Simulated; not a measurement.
**Charge state −1 of N_O in YOF (R-3m)**

One charge state (−1) of a substitutional impurity in YOF (R-3m), run in a cell of 36 host atoms with 1 O taken out and 1 N put in.

Main program and level: unnamed code; plane-wave PAW DFT, LDA; relaxation and single points of a defect supercell at fixed charge in a uniform background.

## Step 1: The starting structure

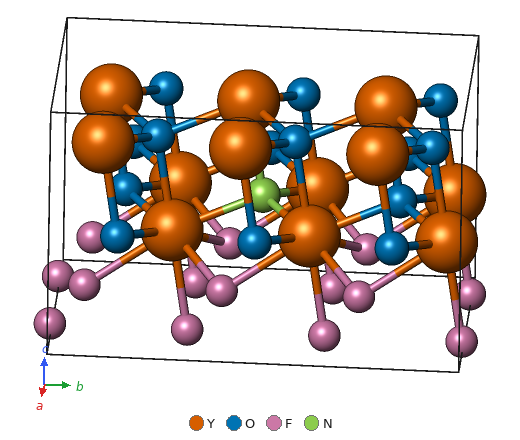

The cell as given, slightly off an axis (yttrium orange, oxygen blue, fluorine pink, nitrogen green). Bonds to atoms that aren't drawn are left out. Some periodic images of atoms are drawn too.

The cell holds 36 atoms: 12 Y, 11 O, 12 F and 1 N. Cell: a = 7.476 Å, b = 11.213 Å, c = 6.556 Å, α = 73.4°, β = 73.4°, γ = 60.0°. It derives from YOF (space group R-3m). Nearest the centre at fractional (0.189, 0.460, 0.864): N9 at 0.00 Å, Y26 at 2.23 Å, Y8 at 2.23 Å, Y2 at 2.23 Å, Y7 at 2.24 Å, F30 at 2.67 Å, F18 at 2.67 Å, F12 at 2.67 Å. The cell carries charge −1.

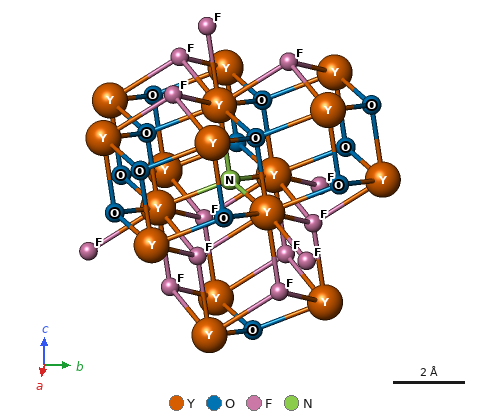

The atoms within 5 Å of the centre.

Coordinates:

```xyz
36
Lattice="-3.7378 6.4740 0.0000 -11.2133 0.0000 0.0000 -1.8689 1.0790 6.1910" Properties=species:S:1:pos:R:3 pbc="T T T"
Y    -1.8689    1.0790    1.3955
Y    -5.6067    3.2370    4.7955
O    -3.7378    2.1580    5.3464
O    -3.7378    2.1580    0.8446
F    -5.6067    3.2370    2.4221
F    -1.8689    1.0790    3.7689
Y    -5.6067    1.0790    1.3955
Y    -9.3445    3.2370    4.7955
N    -7.4756    2.1580    5.3464
O    -7.4756    2.1580    0.8446
F    -9.3445    3.2370    2.4221
F    -5.6067    1.0790    3.7689
Y    -9.3445    1.0790    1.3955
Y   -13.0822    3.2370    4.7955
O   -11.2133    2.1580    5.3464
O   -11.2133    2.1580    0.8446
F   -13.0822    3.2370    2.4221
F    -9.3445    1.0790    3.7689
Y    -3.7378    4.3160    1.3955
Y    -7.4756    6.4740    4.7955
O    -5.6067    5.3950    5.3464
O    -5.6067    5.3950    0.8446
F    -7.4756    6.4740    2.4221
F    -3.7378    4.3160    3.7689
Y    -7.4756    4.3160    1.3955
Y   -11.2133    6.4740    4.7955
O    -9.3445    5.3950    5.3464
O    -9.3445    5.3950    0.8446
F   -11.2133    6.4740    2.4221
F    -7.4756    4.3160    3.7689
Y   -11.2133    4.3160    1.3955
Y   -14.9511    6.4740    4.7955
O   -13.0822    5.3950    5.3464
O   -13.0822    5.3950    0.8446
F   -14.9511    6.4740    2.4221
F   -11.2133    4.3160    3.7689
```

The host's dielectric constants go in as inputs: (3.59, 3.59, 3.34) for the electrons alone, (12.42, 12.42, 11.52) with the ions, computed on the host (DFPT, LDA).

The cell's shortest repeat is 6.6 Å.

## Step 2: Relaxation, LDA

Each atom starts 0.08 Å or so off its site in a random direction. Forces are taken at the zone centre alone. The cell holds 1 electron more than the neutral one, with a uniform background that keeps it neutral on the whole.

qm1.relax/input.yaml

```yaml
crystal:
  lattice:
    - [-1.86889146, 3.23701496, 0.0]
    - [-3.73778292, 0.0, 0.0]
    - [-1.86889146, 1.07900499, 6.19099589]
  atoms:
    - { symbol: "Y", position: [0.25819558, 0.25819558, 0.22541327] }
    - { symbol: "Y", position: [0.74180442, 0.74180442, 0.77458673] }
    - { symbol: O, position: [0.37881006, 0.37881006, 0.86356983] }
    - { symbol: O, position: [0.62118994, 0.62118994, 0.13643017] }
    - { symbol: F, position: [0.86959249, 0.86959249, 0.39122252] }
    - { symbol: F, position: [0.13040751, 0.13040751, 0.60877748] }
  supercell: [2, 3, 1]
  defects: [{ substitution: { at: 8, symbol: "N" } }]
total_charge: -1
basis:
  ecutwfc: 420
  xc_grid: 2
hamiltonian:
  xc: lda
kpoints:
  mp_grid: { grid: [1, 1, 1] }
scf:
  occupations: { method: fixed }
  max_iter: 100
output:
  forces: true
  charged_corrections:
    epsilon: [3.59, 3.59, 3.34]
    static_epsilon: [12.42, 12.42, 11.52]
relax:
  f_tol: 0.02
  max_steps: 80
  random_displacement: { amplitude: 0.08, seed: 272 }
checkpoint:
  write: "../qm1.relax.run"
  compress: false
  write_wavefunctions: true
  write_every: 100000
```

The run is started by

```console
$ dft run input.yaml --threads 2 --pin off --max-ram 3768MiB --backend cpu --events-out ev --progress --plain --runs-dir out
```

Numbers of over 12 decimals in the logs are rounded to 6 here.

The program printed:

```text
[... repeated set-up lines and file paths are left out, and long positions are rounded to six places ...]
Engine: dft, aarch64-unknown-linux-gnu
Pseudopotentials: kind: paw
Pseudopotential: Y, paw, valence charge 11, recommended cutoff 420 eV (normal), Y.paw
Pseudopotential: O, paw, valence charge 6, recommended cutoff 420 eV (normal), O.paw
Pseudopotential: F, paw, valence charge 7, recommended cutoff 420 eV (normal), F.paw
Pseudopotential: N, paw, valence charge 5, recommended cutoff 420 eV (normal), N.paw
Functional definition: SPW92
  exchange = slater_x
  correlation = pw_c
Crystal: 36 atoms, lattice volume = 449.439 Å³
Basis set: ecut = 420 eV, 8753 PW (Γ), exchange–correlation on 100×150×90 points (8 copies of the dense FFT grid, shifted against one another)
Bands: 180, of which v1, the nominal top of the filled ones, is band 144 counted from 1 (143 counted from 0)
Symmetry: 1 space group operations
k-points: 1
Non-local potential: Y, projectors of the file, l = 0: 3, l = 1: 2, l = 2: 2, l = 3: 1
Non-local potential: O, projectors of the file, l = 0: 2, l = 1: 2, l = 2: 1
Non-local potential: F, projectors of the file, l = 0: 2, l = 1: 2, l = 2: 1
Non-local potential: N, projectors of the file, l = 0: 2, l = 1: 2, l = 2: 1
PAW form: soft (Blöchl's): semilocal exchange-correlation on the pseudo side does not see the compensation charge
PAW frozen core: Y, regenerated for the run's functional, and the local potential with it (the file was generated under x = pbe(κ = 0.804, μ = 0.219515), c = pbe(β = 0.066725))
PAW frozen core: O, regenerated for the run's functional, and the local potential with it (the file was generated under x = pbe(κ = 0.804, μ = 0.219515), c = pbe(β = 0.066725))
PAW frozen core: F, regenerated for the run's functional, and the local potential with it (the file was generated under x = pbe(κ = 0.804, μ = 0.219515), c = pbe(β = 0.066725))
PAW frozen core: N, regenerated for the run's functional, and the local potential with it (the file was generated under x = pbe(κ = 0.804, μ = 0.219515), c = pbe(β = 0.066725))
PAW one-centre angular grid: Y, 590 points (default); XC on 64 Gauss nodes
PAW one-centre angular grid: O, 110 points (default); XC on 64 Gauss nodes
PAW one-centre angular grid: F, 110 points (default); XC on 64 Gauss nodes
PAW one-centre angular grid: N, 110 points (default); XC on 64 Gauss nodes
Initial density: superposition of atomic densities (neutral atoms scaled as one to the charged cell's electrons: chi_scale 0, normalization atom), corrected by the library's trained network
Initial wavefunctions: pseudopotential atomic-orbital guess
Functional: x = slater, c = lda
SCF iter   1: F=—  HF=-61019.490081 eV  |F-HF|=—  |Δ(HF+E_count)|=         —  Δρ=2.65e-2  dr2=2.59e0  ethr=1.77e-3  ⟨swp⟩=4.0  Hψ=507  notcnv=0  defer=33
preconditioner: auto → Resta (q_TF=auto, 2.533 Å⁻¹)  ε∞=3.9  [insulator: Δε(μ)=4.068 eV  Ē_g=16.776 eV  n_scr=120 (ndim 8)  ℏωp=28.5 eV  f_vac=0.050  ε∞_Penn≈3.9]
SCF iter   2: F=—  HF=-61018.819338 eV  |F-HF|=—  |Δ(HF+E_count)|=   6.71e-1  Δρ=7.38e-3  dr2=1.43e-1  ethr=8.99e-4  ⟨swp⟩=2.0  Hψ=316  notcnv=0  defer=33
SCF iter   3: F=—  HF=-61018.786452 eV  |F-HF|=—  |Δ(HF+E_count)|=   3.29e-2  Δρ=3.12e-3  dr2=4.78e-2  ethr=4.97e-5  ⟨swp⟩=3.0  Hψ=268  notcnv=0  defer=34
SCF iter   4: F=—  HF=-61018.777436 eV  |F-HF|=—  |Δ(HF+E_count)|=   9.02e-3  Δρ=2.31e-3  dr2=2.31e-2  ethr=1.66e-5  ⟨swp⟩=3.0  Hψ=227  notcnv=0  defer=34
SCF iter   5: F=—  HF=-61018.771891 eV  |F-HF|=—  |Δ(HF+E_count)|=   5.55e-3  Δρ=4.09e-4  dr2=8.98e-4  ethr=8.03e-6  ⟨swp⟩=2.0  Hψ=267  notcnv=0  defer=34
SCF iter   6: F=—  HF=-61018.772699 eV  |F-HF|=—  |Δ(HF+E_count)|=   8.09e-4  Δρ=1.86e-4  dr2=1.41e-4  ethr=3.12e-7  ⟨swp⟩=2.0  Hψ=223  notcnv=0  defer=34
SCF iter   7: F=—  HF=-61018.772682 eV  |F-HF|=—  |Δ(HF+E_count)|=   1.77e-5  Δρ=5.28e-5  dr2=1.03e-5  ethr=4.90e-8  ⟨swp⟩=2.0  Hψ=234  notcnv=0  defer=34
SCF iter   8: F=-61018.772684 eV  HF=-61018.772683 eV  |F-HF|=1.93e-7  |Δ(HF+E_count)|=   1.69e-6  Δρ=1.33e-5  dr2=7.35e-7  ethr=3.47e-9  ⟨swp⟩=3.0  Hψ=448  notcnv=0
SCF 1 converged in 8 iterations: F = -61018.772684 eV  dr2 = 7.35e-7
  greatest PAW one-centre occupation: 0.993 electrons in one spin orbital (limit 2), on the Y atom at site 24 (counted from 0), in its partial waves of l = 0
relax step   1: F+E_penalty+E_count = -61018.77268367 eV  Δ(F+E_penalty+E_count) = +0.000e0 eV  max|allowed force component| = 2.003e0 eV/Å  Δτ_max = 0.0000 Å  (8 SCF iters, dr2 threshold 1.00e-5 eV, accepted)
[... the SCF cycles and remarks between the steps are left out from here to the last step ...]
relax step   2: F+E_penalty+E_count = -61019.62209209 eV  Δ(F+E_penalty+E_count) = -8.494e-1 eV  max|allowed force component| = 1.334e0 eV/Å  Δτ_max = 0.1937 Å  (7 SCF iters, dr2 threshold 1.00e-4 eV, accepted)
relax step   3: F+E_penalty+E_count = -61020.01538266 eV  Δ(F+E_penalty+E_count) = -3.933e-1 eV  max|allowed force component| = 4.465e-1 eV/Å  Δτ_max = 0.1341 Å  (6 SCF iters, dr2 threshold 1.00e-4 eV, accepted)
relax step   4: F+E_penalty+E_count = -61019.99250141 eV  Δ(F+E_penalty+E_count) = +2.288e-2 eV  max|allowed force component| = 3.719e-1 eV/Å  Δτ_max = 0.0430 Å  (5 SCF iters, dr2 threshold 2.23e-5 eV, rejected (line search))
relax step   5: F+E_penalty+E_count = -61020.04644667 eV  Δ(F+E_penalty+E_count) = -3.106e-2 eV  max|allowed force component| = 7.753e-2 eV/Å  Δτ_max = 0.0212 Å  (8 SCF iters, accepted)
relax step   6: F+E_penalty+E_count = -61020.05114941 eV  Δ(F+E_penalty+E_count) = -4.703e-3 eV  max|allowed force component| = 3.489e-2 eV/Å  Δτ_max = 0.0144 Å  (7 SCF iters, accepted)
SCF iter   1: F=—  HF=-61020.051269 eV  |F-HF|=—  |Δ(HF+E_count)|=         —  Δρ=4.45e-4  dr2=7.18e-4  ethr=2.11e-6  ⟨swp⟩=4.0  Hψ=330  notcnv=0  defer=34
SCF iter   2: F=—  HF=-61020.051075 eV  |F-HF|=—  |Δ(HF+E_count)|=   1.94e-4  Δρ=2.04e-4  dr2=1.44e-4  ethr=2.49e-7  ⟨swp⟩=2.0  Hψ=265  notcnv=0  defer=30
SCF iter   3: F=—  HF=-61020.051041 eV  |F-HF|=—  |Δ(HF+E_count)|=   3.42e-5  Δρ=8.90e-5  dr2=3.22e-5  ethr=5.01e-8  ⟨swp⟩=2.0  Hψ=242  notcnv=0  defer=30
SCF iter   4: F=—  HF=-61020.051843 eV  |F-HF|=—  |Δ(HF+E_count)|=   8.02e-4  Δρ=2.25e-5  dr2=1.42e-6  ethr=1.12e-8  ⟨swp⟩=2.0  Hψ=234  notcnv=0  defer=30
SCF iter   5: F=—  HF=-61020.051843 eV  |F-HF|=—  |Δ(HF+E_count)|=   2.20e-7  Δρ=6.06e-6  dr2=1.59e-7  ethr=4.92e-10  ⟨swp⟩=2.0  Hψ=223  notcnv=0  defer=30
SCF iter   6: F=-61020.051843 eV  HF=-61020.051843 eV  |F-HF|=1.41e-8  |Δ(HF+E_count)|=   2.19e-8  Δρ=2.76e-6  dr2=2.97e-8  ethr=3.47e-11  ⟨swp⟩=4.0  Hψ=544  notcnv=0
SCF 7 converged in 6 iterations: F = -61020.051843 eV  dr2 = 2.97e-8
relax step   7: F+E_penalty+E_count = -61020.05184294 eV  Δ(F+E_penalty+E_count) = -6.935e-4 eV  max|allowed force component| = 1.607e-2 eV/Å  Δτ_max = 0.0046 Å  (6 SCF iters, accepted)
NSCF: frozen V_eff on 1 k-points
the band table was solved once a step of the walk had ended and its energy, with any forces and stress, was formed, with the checks that follow a solve (807 applications of the Hamiltonian). They found nothing against the state; [...]
SCF converged after 6 iterations
Free energy (F): -61020.051843 eV
Harris-Foulkes:  -61020.051843 eV  (|F-HF|=1.41e-8)
Internal energy: -61020.051843 eV  (E = F + TS)
E sigma→0 (E₀):  -61020.051843 eV
Fermi energy:    9.666531 eV
--- Per-component energies (eV) ---
  E_band       = -1112.812578
  E_kinetic    = 8257.986043
  E_local      = -15861.659803  (includes V_loc(G=0)·N_el)
  E_nonlocal   = 2152.923297
  E_hartree    = 5505.983218
  E_xc         = -3900.720145
  E_vxc        = -4757.545684  (∫ρ·V_xc dr)
  E_paw        = -36686.436563  (= ΣΔE_a)
  E_vpaw       = -1916.535425  (= ΣTr[D̂ρ^β])
  E_aug_tail   = 0.052322  (compensation charges beyond the density's cutoff)
  E_ewald      = -20494.640442
  E_core_change = 6.460231  (= ΣΔE_core)
  E_smearing   = -0.000000  (= −TS)
  E_closure    = 0.000000  (closes the sum)
  E_deformation_potential = -19.240819  (in the stress; not in F)
  Σ components = -61020.051843   (vs F -61020.051843, Δ=0.00e0)
--- Forces (eV/Å), atoms counted from 1 ---
  atom   1  Y     -0.00305480    -0.00812324     0.00511023
  atom   2  Y      0.00877311     0.00280258    -0.00333261
  atom   3  O     -0.00039881    -0.00069949    -0.00509687
  atom   4  O     -0.00008441     0.00192497    -0.00693364
  atom   5  F      0.00568196    -0.00058702    -0.00031773
  atom   6  F      0.00041499    -0.00081657     0.00579395
  atom   7  Y     -0.00409810    -0.00052349     0.01192505
  atom   8  Y      0.00414952     0.00299058    -0.00173698
  atom   9  N     -0.01040261    -0.01606941    -0.00003560
  atom  10  O      0.00452942     0.00734462     0.00536720
  atom  11  F     -0.00173490     0.00017949     0.00239301
  atom  12  F      0.00342085     0.00048732    -0.00159455
  atom  13  Y     -0.00243146    -0.00355346     0.00558336
  atom  14  Y      0.00158499     0.00078656     0.00200716
  atom  15  O      0.00051604    -0.00421295     0.00171682
  atom  16  O      0.00260272     0.00673819    -0.00133686
  atom  17  F     -0.00200022    -0.00276239    -0.00549537
  atom  18  F     -0.00328027    -0.00435243    -0.00139881
  atom  19  Y     -0.00864592    -0.00334118     0.00186221
  atom  20  Y     -0.00048512     0.00469257    -0.00496695
  atom  21  O     -0.00098232    -0.00420481     0.00017870
  atom  22  O     -0.00162817     0.00263141    -0.00110224
  atom  23  F     -0.00095322     0.00484802     0.00059683
  atom  24  F      0.00201823     0.00356649     0.00235283
  atom  25  Y      0.00208128    -0.00581731     0.00172216
  atom  26  Y      0.00039473     0.01309083    -0.00889648
  atom  27  O     -0.00210295    -0.00345601    -0.00735996
  atom  28  O      0.00432334     0.00356737     0.00456224
  atom  29  F      0.00463344     0.00016502     0.00025074
  atom  30  F     -0.00091095     0.00188838     0.00247448
  atom  31  Y     -0.00579630    -0.00349848    -0.00543305
  atom  32  Y      0.00455597     0.00773295     0.00126061
  atom  33  O     -0.00311510    -0.00416097     0.00539323
  atom  34  O      0.00346064     0.00280181     0.00077975
  atom  35  F     -0.00041276    -0.00029332    -0.00955492
  atom  36  F     -0.00065086    -0.00178170     0.00325424
  max |Σ_I F_I| component: 2.81e-5 eV/Å
--- Charged-cell corrections in eV (Makov–Payne, q = -1.000 e, ε = [12.420, 12.420, 11.520]) ---
  F (periodic)     = -61020.051843  (uncorrected; the corrections below are reported, never added to it)
  E_corr1          = +0.212846  (monopole, q²α_M/2ε̄L, of the cell on which ε is isotropic)
  F Makov-Payne    = -61019.838997  (F + E_corr1; no measured alignment; for a localised charge, not one spread in a band: unchecked)
  no potential alignment in this run, which stands beside a crystal: run the host's input off dft write-host-input, and read the two finished runs by dft place-levels (neither reads a slab, a wire or a sheet, whose cell leaves a vacuum)
--- Band table (eV) ---
  k-point 0: bands = ["-30.8336", "-30.7886", "-30.7662", "-30.7610", [... 172 left out ...] "16.6187", "16.6667", "16.7286", "17.0229"]
--- Relaxed structure (7 steps of the walk, 6 accepted, 0 SCFs on fresh bases) ---
  F+E_penalty+E_count = -61020.05184294 eV   max|allowed force component| = 1.607e-2 eV/Å
  atoms:
    - { symbol: Y, position: [0.130334, 0.084707, 0.224813] }
    - { symbol: Y, position: [0.365997, 0.253807, 0.776551] }
    - { symbol: O, position: [0.191077, 0.123963, 0.864799] }
    - { symbol: O, position: [0.313534, 0.201898, 0.141385] }
    - { symbol: F, position: [0.435977, 0.289237, 0.391185] }
    - { symbol: F, position: [0.066028, 0.042293, 0.609565] }
    - { symbol: Y, position: [0.130939, 0.418079, 0.217299] }
    - { symbol: Y, position: [0.366479, 0.580162, 0.779910] }
    - { symbol: N, position: [0.191336, 0.459030, 0.865174] }
    - { symbol: O, position: [0.311388, 0.543488, 0.145171] }
    - { symbol: F, position: [0.431253, 0.625824, 0.399391] }
    - { symbol: F, position: [0.061644, 0.373154, 0.607195] }
    - { symbol: Y, position: [0.129571, 0.751200, 0.228360] }
    - { symbol: Y, position: [0.371987, 0.913905, 0.777178] }
    - { symbol: O, position: [0.188150, 0.793707, 0.866102] }
    - { symbol: O, position: [0.309881, 0.873399, 0.139144] }
    - { symbol: F, position: [0.434057, 0.956041, 0.393637] }
    - { symbol: F, position: [0.057023, 0.717868, 0.605910] }
    - { symbol: Y, position: [0.628988, 0.085263, 0.225933] }
    - { symbol: Y, position: [0.870956, 0.248865, 0.775573] }
    - { symbol: O, position: [0.692055, 0.124973, 0.864256] }
    - { symbol: O, position: [0.809914, 0.206980, 0.137097] }
    - { symbol: F, position: [0.939817, 0.287280, 0.386150] }
    - { symbol: F, position: [0.568246, 0.039182, 0.606952] }
    - { symbol: Y, position: [0.629269, 0.418009, 0.226464] }
    - { symbol: Y, position: [0.876568, 0.579435, 0.778303] }
    - { symbol: O, position: [0.691598, 0.456427, 0.865969] }
    - { symbol: O, position: [0.800942, 0.542801, 0.144484] }
    - { symbol: F, position: [0.935038, 0.623506, 0.392850] }
    - { symbol: F, position: [0.577006, 0.372361, 0.602521] }
    - { symbol: Y, position: [0.629388, 0.750448, 0.229876] }
    - { symbol: Y, position: [0.869026, 0.915427, 0.777963] }
    - { symbol: O, position: [0.689791, 0.792887, 0.868659] }
    - { symbol: O, position: [0.808869, 0.874464, 0.140695] }
    - { symbol: F, position: [0.934929, 0.959664, 0.391855] }
    - { symbol: F, position: [0.564113, 0.712767, 0.609923] }
```

It took 48 s on 2 threads of Arm Neoverse N1, shared host; peak memory 0.56 GiB.

Step by step:

```
step  energy less that of the first step (eV)  largest force component (eV/Å)
   1                                   0.0000                          2.0032
   2                                  -0.8494                          1.3341
   3                                  -1.2427                          0.4465
   4                                  -1.2198                          0.3719
   5                                  -1.2738                          0.0775
   6                                  -1.2785                          0.0349
   7                                  -1.2792                          0.0161
```

Relaxation step 4 was tried and not accepted.

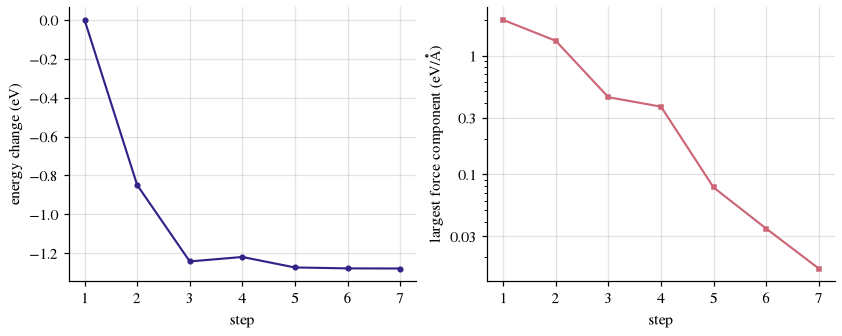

Energy and largest force along the relaxation.

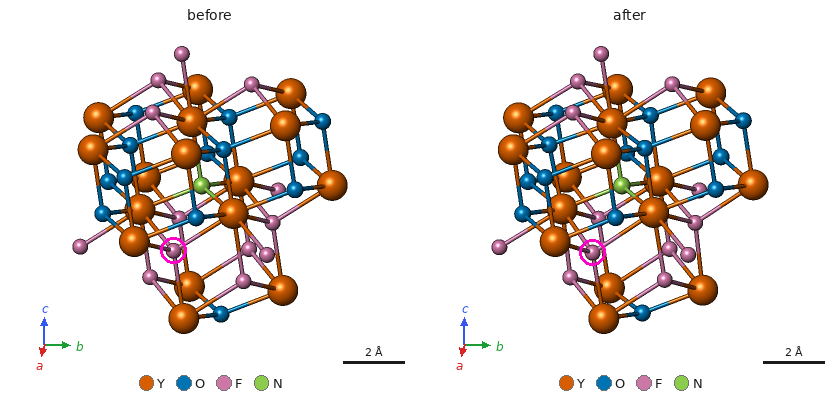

Before and after: the atoms that start within 5 Å of the centre. F30, which moves most, is ringed if it is among them.

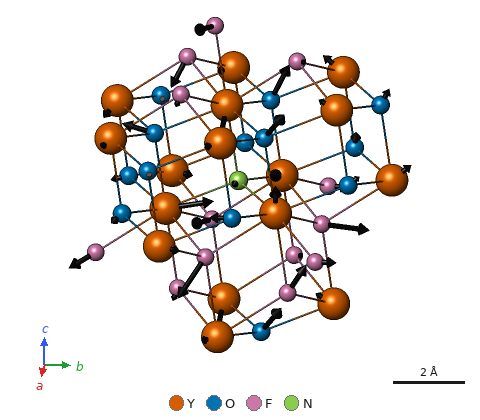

Displacements in the relaxation from the typed sites near the centre, exaggerated, the mean shift taken out; the longest in the cell stands for 0.09 Å.

The atoms that moved most (Å, from the sites as typed, ahead of the random displacement, the mean shift of all atoms taken out):

```
atom      dx      dy      dz  length
 F30   0.018   0.067  -0.049   0.085
 F18  -0.050  -0.058  -0.028   0.082
 O10  -0.053   0.012   0.044   0.070
 O28  -0.005  -0.056   0.040   0.069
 F12   0.058  -0.027  -0.020   0.067
  Y2  -0.058  -0.032   0.002   0.066
  Y7   0.024   0.001  -0.060   0.065
 F11  -0.030  -0.016   0.041   0.053
```

Final coordinates:

```xyz
36
Lattice="-3.7378 6.4740 0.0000 -11.2133 0.0000 0.0000 -1.8689 1.0790 6.1910" Properties=species:S:1:pos:R:3 pbc="T T T"
Y    -1.8572    1.0864    1.3918
Y    -5.6653    3.2074    4.8076
O    -3.7205    2.1702    5.3540
O    -3.7001    2.1824    0.8753
F    -5.6040    3.2446    2.4218
F    -1.8603    1.0852    3.7738
Y    -5.5836    1.0822    1.3453
Y    -9.3329    3.2141    4.8284
N    -7.4794    2.1722    5.3563
O    -7.5295    2.1726    0.8988
F    -9.3759    3.2229    2.4726
F    -5.5495    1.0543    3.7591
Y    -9.3346    1.0852    1.4138
Y   -13.0908    3.2468    4.8115
O   -11.2220    2.1526    5.3620
O   -11.2120    2.1563    0.8614
F   -13.0785    3.2348    2.4370
F    -9.3952    1.0229    3.7512
Y    -3.7293    4.3159    1.3988
Y    -7.4955    6.4754    4.8016
O    -5.6033    5.4129    5.3506
O    -5.6044    5.3913    0.8488
F    -7.4559    6.5011    2.3907
F    -3.6977    4.3337    3.7576
Y    -7.4626    4.3183    1.4020
Y   -11.2284    6.5147    4.8185
O    -9.3215    5.4118    5.3612
O    -9.3504    5.3412    0.8945
F   -11.2208    6.4774    2.4321
F    -7.4582    4.3857    3.7302
Y   -11.1972    4.3227    1.4232
Y   -14.9672    6.4655    4.8164
O   -13.0926    5.4030    5.3779
O   -13.0920    5.3885    0.8710
F   -14.9879    6.4756    2.4260
F   -11.2409    4.3102    3.7760
```

The largest force component ends at 0.0161 eV/Å, within the tolerance of 0.02 eV/Å. The energy fell by 1.28 eV, counted from the randomly displaced start.

Neighbours of N9 at the end:

```
atom  distance (Å)
  Y2         2.159
  Y7         2.180
  Y8         2.191
 Y26         2.198
 F12         2.743
 F30         2.747
 F18         2.751
  O4         2.786
 O10         2.802
 O28         2.819
```

(Part 1 of 2 ends here.)

[Logs are printed without paths, hosts, clocks, repeated set-up lines and the standing remarks that a program may print on its own settings, such as how far it seeks lower states.]

[Hosts, paths, dates, database ids (printed as entryN), source tags and the programs' standing remarks are cut or masked in the printed files.]

[A defect's name tells the site on which it was built; relaxed atoms can leave that site.]

[For some hosts the program warned that the k-mesh of the response run may be too coarse for force constants and the static dielectric constant; such warnings are not shown here.]
